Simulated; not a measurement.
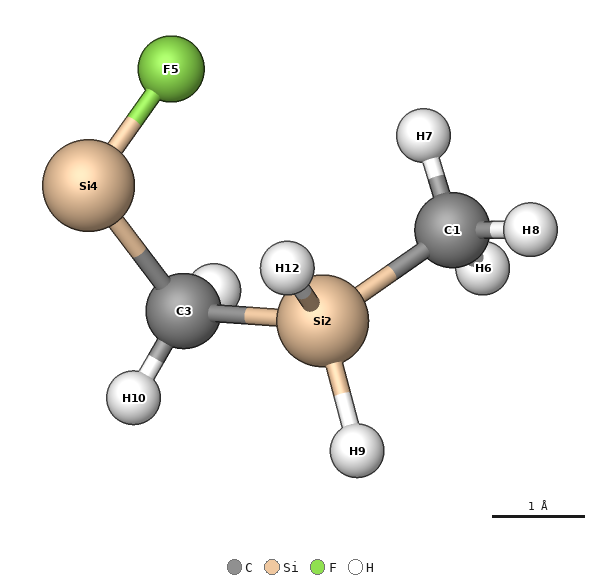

Fig. 1: The input geometry (ball-and-stick view, seen at a tilt; atoms are numbered from 1 in the order of the input).

**Single-point calculation of C2H7FSi2**

C2H7FSi2, multiplicity 7, computed with UKS B3LYP-d4/6-31G.

Some settings of this run were made unusual or wrong on purpose. The geometry comes from this level: PBE0-D4/def2-TZVP. Figures and captions count atoms from 1; the log counts them from 0 in places.

## What the program printed
```
Functional definition: B3LYP
  name "B3LYP"
  cite "Stephens, Devlin, Chabalowski & Frisch, J. Phys. Chem. 98, 11623 (1994) doi:10.1021/j100096a001"
  cite "Becke, Phys. Rev. A 38, 3098 (1988) doi:10.1103/PhysRevA.38.3098"
  cite "Lee, Yang & Parr, Phys. Rev. B 37, 785 (1988) doi:10.1103/PhysRevB.37.785"
  cite "Vosko, Wilk & Nusair, Can. J. Phys. 58, 1200 (1980) doi:10.1139/p80-159"
  parameter a0 = 0.2
  parameter ax = 0.72
  parameter ac = 0.81
  exchange = (1 - a0 - ax)*slater_x + ax*b88_x + a0*exact_x
  correlation = (1 - ac)*vwn_rpa_c + ac*lyp_c
1748 factors; integrals over basis functions are off by at most 4.6e-9 eV
mean field evaluation 1: about -20628.4224 eV, gradient 4.5e1 eV
mean field evaluation 2: about -20587.7968 eV, gradient 9.4e1 eV
mean field evaluation 4: about -20637.5340 eV, gradient 1.3e1 eV
mean field evaluation 8: about -20639.0303 eV, gradient 1.2e0 eV
mean field evaluation 16: about -20639.3632 eV, gradient 1.9e-1 eV
mean field evaluation 32: about -20639.3920 eV, gradient 1.2e0 eV
mean field evaluation 64: about -20639.4793 eV, gradient 9.3e-1 eV
mean field evaluation 96: about -20639.3946 eV, gradient 9.3e-1 eV
mean field -20639.49570974 eV, -758.4874773804 hartree, gradient 2.3e-8 eV, S^2 12.006377; 9 other end points of the search recorded, 0 dependent functions left out
the calculation of the forces begins
reference -20639.49575603 eV, -758.4874790814 hartree; 31, 25 occupied and 36, 42 virtual orbitals, 1748 factors
Total energy: -20639.96933541 eV, -758.5048828027 hartree
Atom 0 at    -1.493517     0.552860    -0.453061 Å, force    -5.443014     5.170941     0.879014 eV/Å
Atom 1 at    -0.046404    -0.605042    -0.657413 Å, force     4.222064    -3.002434    -1.052078 eV/Å
Atom 2 at     0.983782    -0.686396     0.922824 Å, force    -3.559616    -1.474493     1.053425 eV/Å
Atom 3 at     2.372620     0.544512     0.633709 Å, force     7.210564    -2.414643    -1.629341 eV/Å
Atom 4 at     1.520128     1.918666     0.806763 Å, force    -3.831590     3.900544     0.856383 eV/Å
Atom 5 at    -2.183360     0.182011     0.308704 Å, force     0.352930    -1.054268     0.224604 eV/Å
Atom 6 at    -1.138670     1.538534    -0.142855 Å, force     1.126039     0.623758     0.107385 eV/Å
Atom 7 at    -2.044166     0.663328    -1.389623 Å, force     0.509098    -0.543222    -0.464280 eV/Å
Atom 8 at    -0.472423    -1.965578    -1.083179 Å, force    -0.091623    -1.936828    -0.420803 eV/Å
Atom 9 at     1.387070    -1.693521     1.059674 Å, force     0.184280     0.182131     0.349555 eV/Å
Atom 10 at     0.345234    -0.423069     1.772226 Å, force    -0.199305    -0.158870     0.812359 eV/Å
Atom 11 at     0.846806    -0.081305    -1.743772 Å, force    -0.479829     0.707385    -0.716222 eV/Å
Dipole moment:    -0.936888    -0.415968    -0.036019 e Å
```

This output came from the following input.

## Input
```yaml
crystal:
  periodic: [false, false, false]
  atoms:
    - {symbol: C, position_ang: [-1.493517, 0.552860, -0.453061]}
    - {symbol: Si, position_ang: [-0.046404, -0.605042, -0.657413]}
    - {symbol: C, position_ang: [0.983782, -0.686396, 0.922824]}
    - {symbol: Si, position_ang: [2.372620, 0.544512, 0.633709]}
    - {symbol: F, position_ang: [1.520128, 1.918666, 0.806763]}
    - {symbol: H, position_ang: [-2.183360, 0.182011, 0.308704]}
    - {symbol: H, position_ang: [-1.138670, 1.538534, -0.142855]}
    - {symbol: H, position_ang: [-2.044166, 0.663328, -1.389623]}
    - {symbol: H, position_ang: [-0.472423, -1.965578, -1.083179]}
    - {symbol: H, position_ang: [1.387070, -1.693521, 1.059674]}
    - {symbol: H, position_ang: [0.345234, -0.423069, 1.772226]}
    - {symbol: H, position_ang: [0.846806, -0.081305, -1.743772]}
basis:
  gaussian: {orbitals: 6-31G}
magnetization: {spin_polarized: true, initial_magnetization: 6}
hamiltonian: {xc: {name: B3LYP}, dispersion: d4}
accuracy: high
output: {forces: true}
```

Launched with:
```bash
dft run in.yaml --threads 4 --pin off --events-out ev --progress --plain --max-ram 10444MiB
```

## Outcome

```tsv
quantity	value
outcome	converged
total energy	−20639.9693 eV
mean-field energy	−20639.4958 eV
dispersion energy	−0.4736 eV
⟨S²⟩	12.006
SCF solution under orbital rotations	stable
largest force (length of the vector)	7.777 eV/Å
dipole moment	4.93 D
hardware	4 threads of Intel Xeon, 108 GiB of memory available, shared host
wall time	11 s (CPU time 38 s)
peak memory	0.51 GiB
```

## What went wrong

A setting was made wrong on purpose: spin. The run converged all the same; its numbers are those of the faulty input and shouldn't be used.
